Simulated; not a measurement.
# Which axis? Three views of Sc₂C

Sc₂C (space group P3̄m1, No. 164), a = 3.324 Å and c = 5.670 Å. This is the relaxed structure, by PBE.

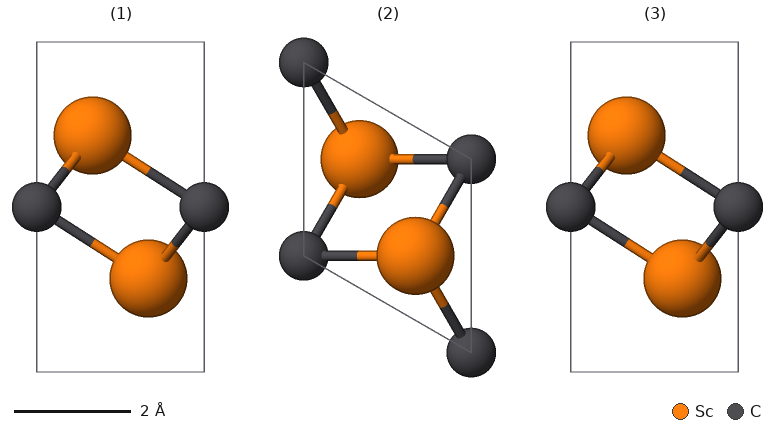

## Read from the plot

1. Which panel looks down c?

## Answers

1. Panel (2). Down c the outline of a hexagonal cell is a rhombus with angles of 60° and 120°, 3.32 Å on a side. The other two show rectangles of 2.88 by 5.67 Å, since a and b make an angle of 120° and so one of them is seen foreshortened.

Atoms that lie behind one another merge in such a view: the 6 balls drawn show at 4 places down a, 4 places down b and 6 places down c.

Whether Sc₂C takes this structure at room conditions isn't tested here.

Run time: 26 s on 1 thread of Arm Neoverse V2, shared host (cell relaxation, PBE, Sc2C, 3 atoms, k-mesh 13×13×7, cutoff 420 eV).
